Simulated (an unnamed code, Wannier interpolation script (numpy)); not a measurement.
# TiAu: Hall response under strain, part 2 of 2

Aim: follow the Hall conductivities of TiAu as the cell is strained.

unnamed code; PBEsol, plane waves, spinors with spin–orbit coupling; Wannier interpolation.

So far. Step 4 (Berry-phase sums): On the meshes from coarse to fine the spin Hall component z:xy at 300 K reads 515, 576 and 538 (hbar/e) S/cm. The last step changes it by about 7 %. Step 5 (Self-consistent run, the unnamed code): The run ends ferromagnetic, in the typed pattern.

**6. Overlaps and projections**

Level of this step: PBEsol plane-wave DFT on spinors with spin-orbit coupling, norm-conserving fully relativistic potentials; Wannier functions (unnamed code).

The Wannier step is made anew for this run.

Trial orbitals: Ti 4s, Ti 4p, Ti 3d, Au 6s, Au 6p and Au 5d (36 spinor functions). The windows are counted from the Fermi energy of the run before: outer to 37.3 eV above it, frozen to 3.0 eV.

Contents of input.yaml:

```yaml
crystal:
  lattice:
    - [3.19080952, 0.0, 0.0]
    - [0.0, 3.19080952, 0.0]
    - [0.0, 0.0, 3.38416]
  atoms:
    - { symbol: Ti, position: [0.5, 0.5, 0.5], spin: 1.0, spin_axis: [0.0, 0.0, 1.0] }
    - { symbol: Au, position: [0.0, 0.0, 0.0] }
kpoints:
  mp_grid: { grid: [7, 7, 6] }
scf:
  occupations: { method: fermi_dirac, width: 0.05 }
  n_extra_bands: 23
  max_iter: 120
hamiltonian:
  xc: pbesol
  pseudopotentials: { kind: nc_fr }
magnetization:
  noncollinear: true
  spin_orbit: true
basis:
  ecutwfc: 910.0
checkpoint:
  read: ck
  post_process_only: true
output:
  wannier:
    kmesh: [4, 4, 4]
    projections:
      - { species: Ti, l: s, shell: 4 }
      - { species: Ti, l: p, shell: 4 }
      - { species: Ti, l: d, shell: 3 }
      - { species: Au, l: s, shell: 6 }
      - { species: Au, l: p, shell: 6 }
      - { species: Au, l: d, shell: 5 }
    seedname: w
    disentanglement: { window: [8.29, 54.52], frozen_window: [8.29, 20.22] }
```

On the command line:

```console
dft run input.yaml --threads 2 --pin off --max-ram 5120MiB --backend cpu --events-out ev --progress --plain --runs-dir out
```

Numbers of over 12 decimals in the logs are rounded to 6 here.

What it wrote:

```text
[...]
Ti: the file doesn't list 4p, so it is added from the neutral free atom
Au: the file doesn't list 6p, so it is added from the neutral free atom
[...]
Crystal: 2 atoms, lattice volume = 34.455 Å³
Basis set: ecut = 910 eV, 2161 PW (Γ)
Bands: 54, of which v1, the nominal top of the filled ones, is band 31 counted from 1 (30 counted from 0)
Symmetry: 8 space group operations + 8 with time reversal
[...]
--- Band table (eV; the first three rows and the last of 40) ---
  k-point 0: bands = [... 27 lower, 13.5432, 17.0082, 17.3649, 17.9101, 18.0811, 18.9576, 19.0417, 19.0602, ... 19 higher]
  k-point 1: bands = [... 27 lower, 13.5473, 16.7680, 17.2676, 17.6778, 17.9029, 18.4418, 18.5597, 18.9207, ... 19 higher]
  k-point 2: bands = [... 27 lower, 13.5997, 16.1356, 16.2565, 16.4524, 17.1932, 17.6920, 17.8262, 18.1634, ... 19 higher]
  k-point 39: bands = [... 27 lower, 14.9044, 15.3593, 15.4766, 15.7684, 16.0222, 18.8893, 18.9915, 19.7476, ... 19 higher]
[key lines of the parts left out:]
Magnetization: |M| = 0.9615 μB,  M = (+0.0000, +0.0000, +0.9615) μB
Free energy (F): -5632.235609 eV
Fermi energy:    17.221349 eV
```

Run time: 1.8 min. Hardware: 2 threads of Arm Neoverse V2, shared host; peak memory 0.95 GiB.

The run warns that some states missed the solver's threshold; the test on the path below shows whether that reached the model.

The run wrote the overlaps, projections and energies for the next step.

**7. Interpolation on dense meshes**

The script again builds its own model from the overlaps and sums it.

Contents of berry.in:

```
seed = w
model = projections
fermi_energy = 17.22135
temperature = 300
threads = 2
electrons = 15
moments = 0.000 0.000 0.635  0.000 0.000 0.083
meshes = 16 16 16  36 36 36  56 56 56
reduce_mesh = true
outer_window = 8.29 53.95
frozen_window = 8.29 20.22
subspace_iterations = 15
spread_steps = 150
start = atomic
l_leaves_out = 2 5  # p shells of the metals
broadening = 0.2
plane = -0.5 -0.5 -0.0  1 0 0  0 1 0
plane_points = 61
node_window = 0.2
node_mesh = 14
tight_binding_limit = true
bands_file = bands.tsv
path = 0 0 0  0 0.5 0  0.5 0.5 0  0 0 0  0 0 0.5  0 0.5 0.5
check_window = 1.5
```

On the command line:

```console
python berry.py berry.in
```

What it wrote:

```text
Wannier interpolation of Berry-phase quantities

 bands 88, functions 36, k-points 64 (4 4 4), neighbours 6
 states in the outer window: 64 to 71; frozen: 20 to 24
 subspace: Omega_I = 28.2017 A^2 after 15 iterations; least singular value of the projections 6.31e-02; spread descent 46 steps; share on the trial orbitals 0.9860
 total spread 45.6555 A^2
   n      centre (A)                     spread (A^2)
   1    1.5955    1.5955    1.6921     1.5968
   2    1.5953    1.5954    1.6921     1.5858
   3    1.5954    1.5954    1.6922     2.0119
   4    1.5954    1.5954    1.6920     2.0435
   5    1.5953    1.5954    1.6921     1.9909
   6    1.5955    1.5954    1.6921     2.0377
[...]
sums are averaged over 16 operations of the point group (8 with time reversal)
 Fermi level of the model for 15 electrons at 300 K: 17.2125 eV (-9 meV from the typed one)

 bands on the path within 1.5 eV of the Fermi level: miss against the run's own, r.m.s. 13.3 meV, largest 66 meV (998 levels)
 model ready after 9 s

 anomalous Hall conductivity at the Fermi level (S/cm)
   mesh            T = 0: yz          zx          xy    |  T: yz          zx          xy       seconds   points summed
   16   16   16          0.0         0.0      -586.5  |         0.0         0.0      -464.0       5.1      4096
   36   36   36          0.0         0.0      -640.7  |         0.0         0.0      -532.6       5.9      4800
   56   56   56          0.0         0.0      -799.8  |         0.0         0.0      -529.0      21.9     18432
 mesh 16 16 16: spin Hall z:xy x:yz y:zx     351.9     703.0     388.8; orbital    3232.2    2580.4    2356.3; Nernst   0.000   0.000   0.329
 mesh 36 36 36: spin Hall z:xy x:yz y:zx     354.3     620.0     387.3; orbital    3214.7    2808.9    2335.3; Nernst   0.000   0.000   0.329
 mesh 56 56 56: spin Hall z:xy x:yz y:zx     369.6     650.8     370.8; orbital    3238.5    2743.0    2350.4; Nernst   0.000   0.000   0.480
 without the off-diagonal position elements, mesh 36 36 36, at T:         0.0         0.0      -535.8
 largest part removed by the averaging on the shifted mesh 16 16 16 (noise of model and mesh): ahc 24, shc 76, ohc 250

 at the Fermi level, T = 300 K: states below 15.000, density of states 3.083 /eV a cell
 anomalous Nernst conductivity yz zx xy (A/(m K)):     0.000     0.000     0.480
 plasma energies xx yy zz (eV):    4.189    4.189    4.470
 spin moment of the model (muB):    0.000    0.000    0.957
 orbital moment about the atoms (muB):   0.0000   0.0000   0.0318
 spin Hall conductivity ((hbar/e) S/cm); rows current, columns field
   x         0.0        0.0        0.0
             0.0        0.0      650.8
             0.0     -370.8        0.0
   y         0.0        0.0     -650.8
             0.0        0.0        0.0
           370.8        0.0        0.0
   z         0.0      369.6        0.0
          -369.6        0.0        0.0
             0.0        0.0        0.0
 orbital (atom-centred) Hall conductivity ((hbar/e) S/cm); rows current, columns field
   x         0.0        0.0        0.0
             0.0        0.0     2743.0
             0.0    -2350.4        0.0
   y         0.0        0.0    -2743.0
             0.0        0.0        0.0
          2350.4        0.0        0.0
   z         0.0     3238.5        0.0
         -3238.5        0.0        0.0
             0.0        0.0        0.0
[...]
curvature map on 61 x 61 points: largest |Omega| x y z (A^2)        0.0        0.0       52.8

 touching points of neighbouring bands within 0.2 eV: 40 found (6 s; the search isn't exhaustive)
    k (fractional)              lower band  E-EF (eV)  Chern number
   0.0000  -0.4311  -0.0576       16      -0.138 line or unresolved
  -0.4311   0.0000  -0.0576       16      -0.138 line or unresolved
   0.0000   0.4311  -0.0576       16      -0.138 line or unresolved
   0.4311   0.0000  -0.0576       16      -0.138 line or unresolved
   0.3727   0.3712   0.0000       14      -0.042 line or unresolved
  -0.4311   0.0000   0.0576       16      -0.138 line or unresolved
   0.0000  -0.4311   0.0576       16      -0.138 line or unresolved
  -0.0580  -0.3518   0.5000       15       0.069 line or unresolved
  -0.3519  -0.0579   0.5000       15       0.069 line or unresolved
  -0.5000  -0.1641   0.1876       15      -0.173 line or unresolved
  -0.1641   0.5000   0.1876       15      -0.173 line or unresolved
  -0.2497   0.2497  -0.1731       13      -0.046 line or unresolved
   0.2497  -0.2497  -0.1731       13      -0.046 line or unresolved
  -0.3699   0.3728   0.0000       14      -0.042 line or unresolved
   0.3728  -0.3699   0.0000       14      -0.042 line or unresolved
   0.2497   0.2497   0.1731       13      -0.046 line or unresolved
   0.1641  -0.5000  -0.1876       15      -0.173 line or unresolved
   0.5000   0.1641  -0.1876       15      -0.173 line or unresolved
  -0.2541  -0.1555  -0.5000       15       0.004 line or unresolved
  -0.1555  -0.2540   0.5000       15       0.004 line or unresolved
  -0.2160  -0.1907   0.5000       15      -0.016 line or unresolved
   0.2198  -0.3436   0.0000       14      -0.157 line or unresolved
  -0.3432   0.2212   0.0000       14      -0.152 line or unresolved
   0.0001  -0.3465  -0.3341       15      -0.108 line or unresolved
  -0.3465  -0.0001  -0.3341       15      -0.108 line or unresolved
  -0.3203  -0.3478   0.0000       14      -0.012 line or unresolved
   0.2497  -0.2497   0.1731       13      -0.046 line or unresolved
  -0.2497   0.2497   0.1731       13      -0.046 line or unresolved
   0.0296   0.3682   0.5000       15       0.071 line or unresolved
   0.3682   0.0296   0.5000       15       0.071 line or unresolved
   0.0703  -0.5000  -0.2969       15      -0.108 line or unresolved
  -0.5000   0.0703  -0.2969       15      -0.108 line or unresolved
  -0.5000   0.0000  -0.3397       15      -0.042 line or unresolved
   0.0000   0.5000  -0.3397       15      -0.042 line or unresolved
   0.5000  -0.0703   0.2969       15      -0.108 line or unresolved
  -0.0703  -0.5000   0.2969       15      -0.108 line or unresolved
  -0.5000   0.0703   0.2969       15      -0.108 line or unresolved
   0.0703   0.5000   0.2969       15      -0.108 line or unresolved
   0.2857   0.2839   0.0000       15       0.180 line or unresolved
  -0.2497  -0.2497   0.1731       13      -0.046 line or unresolved

 done after 55 s
```

Run time: 56 s. Hardware: 2 threads; peak memory 0.32 GiB; 94 s of CPU time.

The model follows the run's bands within 1.5 eV of the Fermi energy to 13 meV r.m.s. and 66 meV at worst, inside the 50 and 400 meV that were set as limits.

On the meshes from coarse to fine the Hall conductivity along the spin axis at 300 K reads -464, -533 and -529 S/cm. The last step changes it by under 1 %.

On the meshes from coarse to fine the spin Hall component z:xy at 300 K reads 352, 354 and 370 (hbar/e) S/cm. The last step changes it by about 4 %.

**8. The other members**

The remaining members follow the same steps, on meshes that follow the cell. Their meshes and the values on the three meshes of the zone sum are listed; a run whose values don't stand shows the reason.

```
                 run  SCF mesh  Wannier mesh  finest sum  net moment (μB)  Hall value where the run is magnetic, else spin Hall, on the three meshes
volume strain -0.030     7×7×7         4×4×4    56×56×56             1.04                                                           -639, -858, -681
 axial strain +0.080     7×7×6         5×5×4    50×50×40             0.92                                                           -304, -547, -554
 axial strain -0.020     6×6×7         4×4×4    56×56×56             0.81                                                           -543, -618, -560
```

**9. Side by side**

```
                 run  Hall conductivity along the spin axis (S/cm)  spin Hall conductivity ((hbar/e) S/cm)  miss along the path near the Fermi energy, r.m.s. (eV)  core-minutes
          unstrained                                          -622                                     538                                                  0.0126           7.8
 axial strain +0.040                                          -529                                     370                                                  0.0133           7.5
volume strain -0.030                                          -681                                     590                                                  0.0135           9.3
 axial strain +0.080                                          -554                                     385                                                  0.0158            11
 axial strain -0.020                                          -560                                     622                                                 0.00897           7.6
```

The runs together. Anomalous Hall conductivity against shift of the Fermi energy, zero at the neutral filling:

```
shift of the Fermi energy (eV)  unstrained (S/cm)  axial strain +0.040 (S/cm)  volume strain -0.030 (S/cm)  axial strain +0.080 (S/cm)  axial strain -0.020 (S/cm)
                         -1.50                316                         655                          234                         590                         159
                         -1.25                107                         111                         72.7                         309                        72.4
                         -1.00               28.3                       -12.5                         13.5                       -19.2                        65.6
                         -0.75               95.5                        27.2                         81.3                         3.3                        44.2
                         -0.50                323                         206                          294                         227                        67.6
                         -0.25                519                         481                          561                         538                         249
                          0.00               -622                        -529                         -681                        -554                        -560
                          0.25                429                        -172                          247                        -407                         410
                          0.50                565                         136                          531                        27.1                         608
                          0.75               85.7                         267                           77                         437                       -11.4
                          1.00               75.4                         403                          158                        84.5                          52
                          1.25                373                         268                          431                       -31.8                         124
                          1.50                354                       -12.3                          270                        63.8                         3.6
```

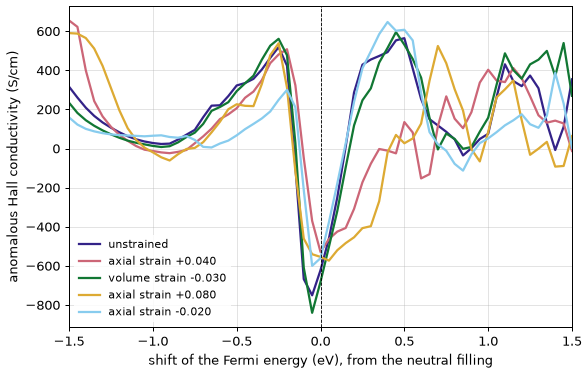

Anomalous Hall conductivity against shift of the Fermi energy.

**10. What came out**

- Hall conductivity along the spin axis, unstrained: -622 S/cm, in doubt
- Hall conductivity along the spin axis, axial strain +0.040: -529 S/cm
- Hall conductivity along the spin axis, volume strain -0.030: -681 S/cm, in doubt
- Hall conductivity along the spin axis, axial strain +0.080: -554 S/cm
- Hall conductivity along the spin axis, axial strain -0.020: -560 S/cm, in doubt

In words: The Hall conductivity along the spin axis spans -681 to -529, but some of these values are in doubt, so no trend is shown. Atoms moved with the cell and were not relaxed. In doubt for unstrained: the Hall value (not converged in the mesh). In doubt for volume strain -0.030: the Hall value (not converged in the mesh). In doubt for axial strain -0.020: the Hall value (not converged in the mesh). The net moments of the self-consistent runs, an atom, are 0.55 μB (unstrained), 0.48 μB (axial strain +0.040), 0.52 μB (volume strain -0.030), 0.46 μB (axial strain +0.080) and 0.40 μB (axial strain -0.020). The last mesh step of the sums reaches 186 S/cm, and differences under that aren't resolved. The key l_leaves_out is set in some of the runs alone, so the orbital Hall values in their logs rest on different operators. Some of the Wannier steps also ran the program's own minimisation, which adds to their cost and isn't used in the sums. Axial strain changes the main axis by the stated share at fixed volume. Only the intrinsic part is computed; wherever there are carriers, scattering adds side-jump and skew parts of either sign. The typed magnetic state was kept; it was not shown to be the lowest, and a real sample may order otherwise.

[Logs and program files are shortened in this print: banners, set-up blocks, solver, clock and traceback lines can be left out without a mark of their own.]

[Logs are printed without paths, hosts, clocks, repeated set-up lines and the standing remarks that a program may print on its own settings, such as how far it seeks lower states.]

[Hosts, paths, dates, database ids (printed as entryN), source tags and the programs' standing remarks are cut or masked in the printed files.]

[Where a cell is said to come from a database of computed structures, the database is the Materials Project.]

[Lattice constants of own cells that a recipe calls measured were typed without a cited source.]
